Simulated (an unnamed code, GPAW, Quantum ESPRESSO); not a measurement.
# Angle-resolved view of monolayer VO2F, part 8 of 9

Aim: the bands that angle-resolved photoemission would see on monolayer VO2F, and the vacuum level.

unnamed code, Quantum ESPRESSO 7.5 and GPAW 26.7.0; DFT, PBEsol+U, plane-wave PAW, default files, scalar-relativistic (the session's first sound run).

So far, gap on the k-mesh (eV): step 3 (relaxing the atoms, PBEsol+U) 2.64; step 4 (layer-resolved bands, DOS and potential, PBEsol+U) 2.64; step 5 (with LDA, LDA+U) 2.58; step 6 (the same cell in Quantum ESPRESSO) 2.63.

### 10. GPAW, plane waves

This step: DFT, PBEsol+U, PAW datasets of GPAW, plane waves, scalar-relativistic (GPAW 26.7.0).

GPAW, with its own PAW datasets and plane waves, is a further check on the main run's cell.

Contents of run.py:

```python
import json
import numpy as np
from ase import Atoms
from ase.parallel import paropen
from gpaw import GPAW, PW, FermiDirac, Mixer, MixerDif, setup_paths

setup_paths.insert(0, '.')
atoms = Atoms(['F', 'O', 'V', 'O'],
              cell=[[3.128476, -0.0, -0.0], [-0.0, 4.132, 0.0], [-0.0, 0.0, 17.45319]],
              scaled_positions=[[0.5, 0.634205, 0.568842], [0.5, 0.155785, 0.472569], [0.5, 0.540686, 0.472815], [-0.0, 0.642543, 0.429965]],
              pbc=(True, True, False),
              magmoms=[0.0, 0.0, 2.0, 0.0])
params = dict(mode=PW(500),
              xc='PBEsol',
              kpts={'size': (8, 6, 1), 'gamma': True},
              occupations=FermiDirac(0.02),
              nbands=-8,
              maxiter=200,
              txt='gs.txt',
              mixer=MixerDif(0.05, 8, 80),
              poissonsolver={'dipolelayer': 'xy'},
              setups={'V': ':d,3.25'})
atoms.calc = calc = GPAW(**params)
atoms.get_potential_energy()
ef = calc.get_fermi_level()
nk, ns = len(calc.get_ibz_k_points()), calc.get_number_of_spins()
out = dict(free=atoms.get_potential_energy(force_consistent=True), ef=ef, nel=calc.get_number_of_electrons(), cell=atoms.cell[:], frac=atoms.get_scaled_positions(wrap=False),
           eig=[[calc.get_eigenvalues(k, s) for k in range(nk)] for s in range(ns)], forces=atoms.get_forces(apply_constraint=False), moments=atoms.get_magnetic_moments())
out['v'] = calc.get_electrostatic_potential().mean(axis=(0, 1))
out['site_potential'] = calc.get_atomic_electrostatic_potentials()
dos = calc.dos(shift_fermi_level=False)
e = ef + np.arange(-30, 12, 0.05)
out['e'], out['dos'] = e - ef, dos.raw_dos(e, width=0.12)
kpts = [[0.5, 0.0, 0.0], [0.464286, 0.0, 0.0], [0.428571, 0.0, 0.0], [0.392857, 0.0, 0.0], ..., [0.5, 0.05, 0.0]]  # list cut here
bands = calc.fixed_density(kpts=kpts, symmetry='off', txt='bands.txt', convergence={'bands': -2})
out['band_e'] = [[bands.get_eigenvalues(k, s) for k in range(len(kpts))] for s in range(ns)]
bands.write('bands.gpw', mode='all')
with paropen('out.json', 'w') as f:
    json.dump(out, f, default=lambda a: a.tolist())
```

On the command line:

```bash
> gpaw-setup -f PBEsol F > setup.log
> gpaw-setup -f PBEsol O > setup.log
> gpaw-setup -f PBEsol V > setup.log
> OMP_NUM_THREADS=1 mpirun -n 4 gpaw python run.py > run.log
```

Numbers of over 12 decimals in the logs are rounded to 6 here.

What it wrote:

```text
__  _  _
 | _ |_)|_||  |
 |__||  | ||/\| - 26.7.0

units:  Angstrom and eV
cores:  4
OpenMP: True

Versions:

Paths:

Git-hashes:

OMP_NUM_THREADS: 1

Environment variables:
  GPAW_CPUPY:          False
  GPAW_DEBUG:          False
  GPAW_MPI_BACKEND:    cgpaw
  GPAW_MPI_OPTIONS:    None
  GPAW_NO_C_EXTENSION: False
  GPAW_NO_GPU_MPI:     False
  GPAW_TRACE:          False
  GPAW_USE_GPUS:       False

Input parameters:
  mode=PW(ecut=500.0),
  kpts=MonkhorstPack(size=(8, 6, 1), gamma=True),
  maxiter=200,
  mixer=Pulay(name='pulay', nmaxold=8, beta=0.05, weight=80, sigma=0.015, g_ss=None),
  nbands=-8,
  occupations=Occupations(name='fermi-dirac', width=0.02, fixmagmom=False),
  poissonsolver=PoissonSolver(dipolelayer='xy'),
  setups={'V': ':d,3.25'},
  xc=XC(name='PBEsol')

Diagonalizing LCAO Hamiltonian
Converting LCAO to pw mode
    .-------.
   /|       |
  / |       |
 *  |       |
 |  |       |
 |  |       |
 |  |       |
 |  |       |
 |  |       |
 |  |       |
 |  |  F    |
 |  |       |
 |  |  V    |
 | O|       |
 |  |O      |
 |  |       |
 |  |       |
 |  |       |
 |  |       |
 |  |       |
 |  |       |
 |  .-------.
 | /       /
 |/       /
 *-------*

Atoms  # Å, Bohr magnetons
|   | symbol |        x |        y |        z |    initial magnetic moments |
|---|--------|----------|----------|----------|-----------------------------|
| 0 |      F | 1.564238 | 2.620535 | 9.928108 | ( 0.0000,  0.0000,  0.0000) |
| 1 |      O | 1.564238 | 0.643704 | 8.247837 | ( 0.0000,  0.0000,  0.0000) |
| 2 |      V | 1.564238 | 2.234115 | 8.252130 | ( 0.0000,  0.0000,  2.0000) |
| 3 |      O | 0.000000 | 2.654988 | 7.504261 | ( 0.0000,  0.0000,  0.0000) |

Unit cell  # Å
| periodic |         x |         y |         z |   lengths |    angles |
|----------|-----------|-----------|-----------|-----------|-----------|
|      yes |  3.128476 | -0.000000 | -0.000000 |  3.128476 | 90.000000 |
|      yes | -0.000000 |  4.132000 |  0.000000 |  4.132000 | 90.000000 |
|       no | -0.000000 |  0.000000 | 17.453190 | 17.453190 | 90.000000 |

Number of symmetries: 2
Symmetry operations  # r_c * U_cc + t_c -> r_c
|   | kind |            matrix            |
|---|------|------------------------------|
| 0 |  E   |  1, 0, 0,  0, 1, 0,  0, 0, 1 |
| 1 |  σ   | -1, 0, 0,  0, 1, 0,  0, 0, 1 |

BZ-sampling:
  Number of BZ points: 48
  Number of IBZ points: 20

  Monkhorst-Pack size: [8, 6, 1]
  Monkhorst-Pack shift: [0.0625, 0.083333, 0.0]

K-points  # in reciprocal-cell coordinates
|     |                                coordinates |     weight |
|-----|--------------------------------------------|------------|
|   0 | (  0.00000000,   0.00000000,   0.00000000) | 0.02083333 |
|   1 | (  0.00000000,   0.16666667,   0.00000000) | 0.04166667 |
|   2 | (  0.00000000,   0.33333333,   0.00000000) | 0.04166667 |
|   3 | (  0.00000000,   0.50000000,   0.00000000) | 0.02083333 |
|   4 | (  0.12500000,   0.00000000,   0.00000000) | 0.04166667 |
|   5 | (  0.12500000,   0.16666667,   0.00000000) | 0.08333333 |
|   6 | (  0.12500000,   0.33333333,   0.00000000) | 0.08333333 |
|   7 | (  0.12500000,   0.50000000,   0.00000000) | 0.04166667 |
|   8 | (  0.25000000,   0.00000000,   0.00000000) | 0.04166667 |
|   9 | (  0.25000000,   0.16666667,   0.00000000) | 0.08333333 |
| ... |                                            |            |
|  19 | (  0.50000000,   0.50000000,   0.00000000) | 0.02083333 |

Plane wave coefficients: 5771
Cutoff: 500.0 eV

Spin-components: 2 (collinear spins)
Bands:           25
Projectors:      21
Spin-degeneracy: 1
Datatype:        complex128

  Storage: CPU
  Wave functions: 92_336_000 bytes (23_084_000 per core)
  Projectors: 53_554_880 bytes (13_388_720 per core)

Parallelization:
  kpt:    4
  domain: 1
  band:   1

Density:
  Valence electrons: 32.0
  Components: 2
  Grid points: [18 24 96]
  Charge: 0.0  # |e|

Potential:
  Grid points: [18 24 96]

species:
  F:
    name:    Fluorine
    Z:       9.0
    valence: 7
    core:    2
    charge:  0.0  # [|e|]
    compensation charges:
      type: gauss
      rc: 0.20  # [Å]
      lmax: 2
    cutoffs:
      filter: 1.14  # [Å]
      core: 0.74  # [Å]
    projectors
    | kind |    occ | energy [eV] | rcut [Å] |
    |------|--------|-------------|----------|
    |   2s |  2.000 |     -29.719 |    0.635 |
    |   2p |  5.000 |     -11.050 |    0.635 |
    |    s |        |      -2.507 |    0.635 |
    |    p |        |      16.162 |    0.635 |
    |    d |        |       0.000 |    0.635 |

    Using partial waves for F as LCAO basis

  O:
    name:    Oxygen
    Z:       8.0
    valence: 6
    core:    2
    charge:  0.0  # [|e|]
    compensation charges:
      type: gauss
      rc: 0.21  # [Å]
      lmax: 2
    cutoffs:
      filter: 1.17  # [Å]
      core: 0.83  # [Å]
    projectors
    | kind |    occ | energy [eV] | rcut [Å] |
    |------|--------|-------------|----------|
    |   2s |  2.000 |     -23.808 |    0.688 |
    |   2p |  4.000 |      -8.972 |    0.598 |
    |    s |        |       3.404 |    0.688 |
    |    p |        |      18.239 |    0.598 |
    |    d |        |       0.000 |    0.619 |

    Using partial waves for O as LCAO basis

  V:
    name:    Vanadium
    Z:       23.0
    valence: 13
    core:    10
    charge:  0.0  # [|e|]
    Hubbard: {U: 3.25,  # eV
              l: 2,
              scale: True}
    compensation charges:
      type: gauss
      rc: 0.37  # [Å]
      lmax: 2
    cutoffs:
      filter: 2.14  # [Å]
      core: 0.96  # [Å]
    projectors
    | kind |    occ | energy [eV] | rcut [Å] |
    |------|--------|-------------|----------|
    |   3s |  2.000 |     -70.022 |    1.254 |
    |   4s |  2.000 |      -4.715 |    1.254 |
    |   3p |  6.000 |     -43.949 |    1.281 |
    |   4p |  0.000 |      -1.426 |    1.281 |
    |   3d |  3.000 |      -5.183 |    1.169 |
    |    d |        |      22.028 |    1.169 |

    Using partial waves for V as LCAO basis

Reference energy: -32566.685559  # eV

eigensolver:
  PPCG
  Converge bands: occupied
  niter=2

density mixing:
  Pulay-Mixer
  Linear mixing parameters: 0.05
  Old densities: 8
  Fourier metric: weight=80, sigma=0.015

occupation numbers:
  Fermi-Dirac:
    width: 0.0200  # eV

<gpaw.new.pw.poisson.DipoleLayerPWPoissonSolver object at 0x5d5cf28489b0>
xc functional:
  name: PBEsol with 2 nearest neighbor stencil

convergence criteria:
- Maximum [total energy] change in last 3 cyles: 0.0005 eV / valence electron
- Maximum integral of absolute [dens]ity change: 0.0001 electrons / valence electron
- Maximum integral of absolute [eigenst]ate change: 4e-08 eV^2 / valence electron
maximum number of iterations: 200

SCF iterations
|iter     |      energy | eigst |  dens |  magmom |
|---------|-------------|-------|-------|---------|
|iter:   1|  -31.010660 | +0.20 |       |  +2.0006|
|iter:   2|  -28.968021 | -1.01 | -0.67 |  +1.9005|
|iter:   3|  -26.782959 | -0.41 | -0.73 |  +1.4555|
|iter:   4|  -26.752796 | -2.23 | -0.96 |  +1.4575|
|iter:   5|  -26.573531 | -1.30 | -0.96 |  +1.2041|
|iter:   6|  -26.613308 | -1.88 | -1.06 |  +0.8882|
|iter:   7|  -26.669048 | -1.63 | -1.18 |  +0.2229|
|iter:   8|  -26.682634 | -3.12 | -1.63 |  +0.2289|
|iter:   9|  -26.695355 | -3.19 | -1.57 |  +0.1785|
|iter:  10|  -26.709103 | -2.89 | -1.63 |  +0.0507|
|iter:  11|  -26.730517 | -3.26 | -1.87 |  +0.0223|
|iter:  12|  -26.728871 | -3.51 | -1.84 |  +0.0254|
|iter:  13|  -26.751413 | -3.24 | -2.00 |  -0.0175|
|iter:  14|  -26.751062 | -4.72 | -2.09 |  -0.0130|
|iter:  15|  -26.758366c| -3.62 | -2.13 |  -0.0096|
|iter:  16|  -26.760538c| -4.04 | -2.40 |  -0.0126|
|iter:  17|  -26.761131c| -4.57 | -2.65 |  +0.0011|
|iter:  18|  -26.761538c| -5.02 | -2.77 |  +0.0017|
|iter:  19|  -26.761943c| -4.28 | -2.89 |  +0.0070|
|iter:  20|  -26.761910c| -5.43 | -3.11 |  +0.0064|
|iter:  21|  -26.761985c| -5.10 | -3.14 |  +0.0029|
|iter:  22|  -26.761985c| -6.47 | -3.33 |  +0.0022|
|iter:  23|  -26.762001c| -6.32 | -3.41 |  -0.0002|
|iter:  24|  -26.762002c| -7.46c| -3.70 |  -0.0001|
|iter:  25|  -26.762007c| -6.64 | -3.74 |  +0.0005|
|iter:  26|  -26.762009c| -7.12 | -3.84 |  +0.0008|
|iter:  27|  -26.762011c| -7.46c| -3.91 |  +0.0004|
|iter:  28|  -26.762011c| -7.60c| -4.04c|  +0.0002|

Converged in 28 steps
Energy contributions relative to reference atoms: (reference = -32566.685559)

Energy contributions:
  Kinetic:          14.723604
  Coulomb:         -21.785501
  Zero:              0.318620
  External:          0.000000
  Xc:              -20.018734
  Entropy:          -0.000000
  Spinorbit:         0.000000
  ----------------------------
  Free energy:     -26.762011
  Extrapolated:    -26.762011

dipole moment: (-8.804484, -1.104804, -0.090317)  # |e|*Ang

Total magnetic moment: (0.000000, 0.000000, 0.000221)

Local magnetic moments
|        x |        y |         z |
|----------|----------|-----------|
| 0.000000 | 0.000000 |  0.000323 |  # F    0
| 0.000000 | 0.000000 | -0.001138 |  # O    1
| 0.000000 | 0.000000 |  0.000929 |  # V    2
| 0.000000 | 0.000000 |  0.000383 |  # O    3

Fermi level: -5.423
Eigenvalues  # (at kpt = [0.000, 0.000, 0.000])
| band index |      eig [eV] | occ [0-1] |      eig [eV] | occ [0-1] |
|------------|---------------|-----------|---------------|-----------|
|          0 |       -70.544 |     1.000 |       -70.544 |     1.000 |
|        ... |               |           |               |           |
|          8 |       -10.005 |     1.000 |       -10.005 |     1.000 |
|          9 |        -9.424 |     1.000 |        -9.423 |     1.000 |
|         10 |        -9.201 |     1.000 |        -9.201 |     1.000 |
|         11 |        -8.538 |     1.000 |        -8.538 |     1.000 |
|         12 |        -8.530 |     1.000 |        -8.529 |     1.000 |
|         13 |        -7.855 |     1.000 |        -7.856 |     1.000 |
|         14 |        -7.349 |     1.000 |        -7.351 |     1.000 |
|         15 |        -7.163 |     1.000 |        -7.164 |     1.000 |
|         16 |        -3.031 |     0.000 |        -3.029 |     0.000 |
|         17 |        -2.549 |     0.000 |        -2.547 |     0.000 |
|         18 |        -1.067 |     0.000 |        -1.067 |     0.000 |
|         19 |        -0.722 |     0.000 |        -0.723 |     0.000 |
|         20 |        -0.274 |     0.000 |        -0.273 |     0.000 |
|         21 |         0.640 |     0.000 |         0.640 |     0.000 |
|         22 |         1.616 |     0.000 |         1.616 |     0.000 |
|         23 |         2.111 |     0.000 |         2.111 |     0.000 |
|         24 |         3.338 |     0.000 |         3.338 |     0.000 |

Gap: 2.671 eV
Transition (v -> c):
  (s=0, k=11, n=15, [0.25, 0.50, 0.00]) -> (s=0, k=16, n=16, [0.50, 0.00, 0.00])
Direct/indirect transitions are different
Direct gap: 3.073 eV
Transition at: (s=0->1, k=19, n=15, [0.50, 0.50, 0.00])
vacuum-level: 2.049  # V
Workfunctions: 8.109, 6.837 eV (top, bottom)

Forces  # eV/Ang
|       x |        y |        z |
|---------|----------|----------|
| 0.00000 |  0.08138 |  0.34179 |  # F    0
| 0.00000 | -0.08667 | -0.02419 |  # O    1
| 0.00000 | -0.13826 | -0.11511 |  # V    2
| 0.00000 |  0.14894 | -0.24211 |  # O    3

  Init:     1.485  # ╸
  Forces:   0.212  #

Max RSS: 376.902  # MiB
```

Hardware: 4 MPI ranks of Arm Neoverse V1, shared host.

Numbers from this step:

```
free energy                                                         : -26.76 eV
Fermi energy                                                        : -5.423 eV
site moments                                                        : 0, -0.001, 0.001, 0 μB
absolute magnetization                                              : 0 μB
gap on the k-mesh                                                   : 2.671 eV
ionisation potential, upper face                                    : 8.854 eV
upper vacuum level less the lowest empty level (Kohn–Sham affinity) : 6.183 eV
ionisation potential, lower face                                    : 7.583 eV
```

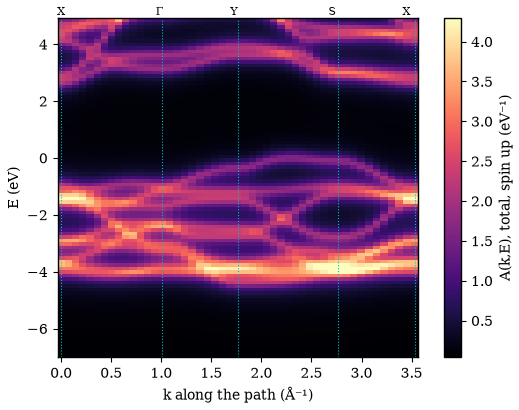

A(k,E), total, spin up over k along the path and E. Zero: valence-band maximum.

Peaks of A(k,E) at the labelled points: for each region the eleven nearest the zero at most, each over 6 % of that point's highest, and the highest may be left out; weight and spread sum the levels within three half widths or 0.3 eV, so near peaks share levels. Peaks of the spectral function, the first 40 of 100 rows:

```csv
point,weight on,E (eV),A (1/eV),weight near the peak,rms spread of levels (eV)
X,total,-3.69,7.901,6,0.135
X,total,-2.91,6.975,4,0.029
X,total,-1.41,9.274,8,0.196
X,total,2.89,4.705,4,0.131
X,total,4.43,5.379,6,0.235
X,top,-3.91,0.422,0.396,0.146
X,top,-3.71,0.44,0.396,0.146
X,top,-2.91,0.138,0.066,0.013
X,top,-1.37,0.092,0.055,0.045
X,top,2.91,0.06,0.046,0.128
X,top,4.15,0.118,0.108,0.265
X,top,4.69,0.072,0.108,0.265
X,middle,-3.69,1.497,1.069,0.135
X,middle,-2.93,2.336,1.376,0.026
X,middle,-1.45,3.6,2.867,0.165
X,middle,2.91,2.137,1.739,0.13
X,middle,4.45,2.287,2.562,0.233
X,middle,4.67,2.255,2.562,0.233
X,bottom,-3.69,0.197,0.163,0.145
X,bottom,-2.95,0.108,0.051,0.023
X,bottom,-1.41,0.589,0.572,0.207
X,bottom,-1.03,0.491,0.572,0.207
X,bottom,2.69,0.339,0.231,0.097
X,bottom,4.19,0.293,0.307,0.215
X,bottom,4.39,0.297,0.307,0.215
Γ,total,-3.91,5.96,4,0.086
Γ,total,-3.13,5.792,4,0.111
Γ,total,-2.37,7.294,4,0.004
Γ,total,-1.67,4.552,4,0.253
Γ,total,-1.11,5.832,6,0.292
Γ,total,3.15,3.771,4,0.241
Γ,total,3.61,3.808,4,0.241
Γ,top,-4.01,0.495,0.307,0.025
Γ,top,-3.21,0.161,0.104,0.111
Γ,top,-2.37,0.132,0.068,0.001
Γ,top,-1.69,0.084,0.043,0.096
Γ,top,-1.03,0.03,0.012,0.063
Γ,top,3.63,0.06,0.046,0.215
Γ,middle,-3.95,0.992,0.617,0.082
Γ,middle,-3.19,1.331,0.913,0.111
```

From the valence-band maximum. Planar mean, electrostatic potential against z:

```csv
z (Å),"planar mean, electrostatic potential (eV)"
0,8.22
2,7.58
4,7.58
6,7.50
8,-10.3
10,0.641
12,8.85
14,8.85
16,8.85
```

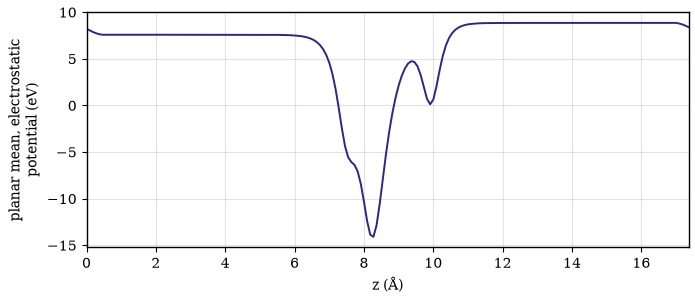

Planar mean, electrostatic potential, plotted against z.

The DOS has structure finer than the step of the table below, so its rows give means over 2 eV, whole bins alone (the curve runs from -22.7 to 7.9 eV). Peaks (eV: height): -21.3: 8.29, -15.8: 7.34, -4.0: 11.7, -3.1: 6.03, -2.7: 4.88, -1.2: 6.08, 3.5: 5.50.

Table of DOS by E, zero at the valence-band maximum; means over each step:

```csv
E (eV),DOS (states/eV/cell)
-20,2.0e-4
-18,0.00385
-16,2.00
-14,0
-12,0
-10,0
-8,0
-6,0
-4,4.14
-2,3.88
0,0.981
2,0.282
4,3.08
6,1.67
```

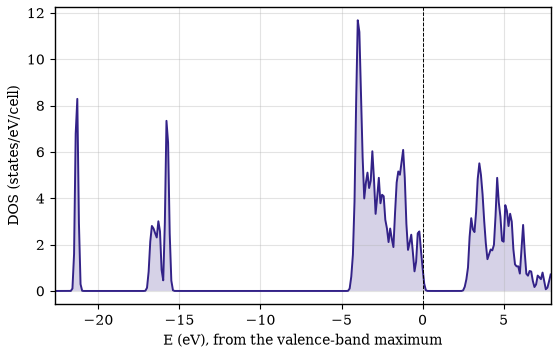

DOS against E.

Levels are drawn here with a half width of 0.2 eV, so heights of A(k,E) don't compare between steps with other widths.

[end of part 8 of 9]

[Logs are printed without paths, hosts, clocks, repeated set-up lines and the standing remarks that a program may print on its own settings, such as how far it seeks lower states.]

[Hosts, paths, dates, database ids (printed as entryN), source tags and the programs' standing remarks are cut or masked in the printed files.]

[Maps of the electrostatic potential energy from the unnamed code leave out the sawtooth potential of an applied field or a dipole correction, so their vacuum need not be flat; work functions include it.]
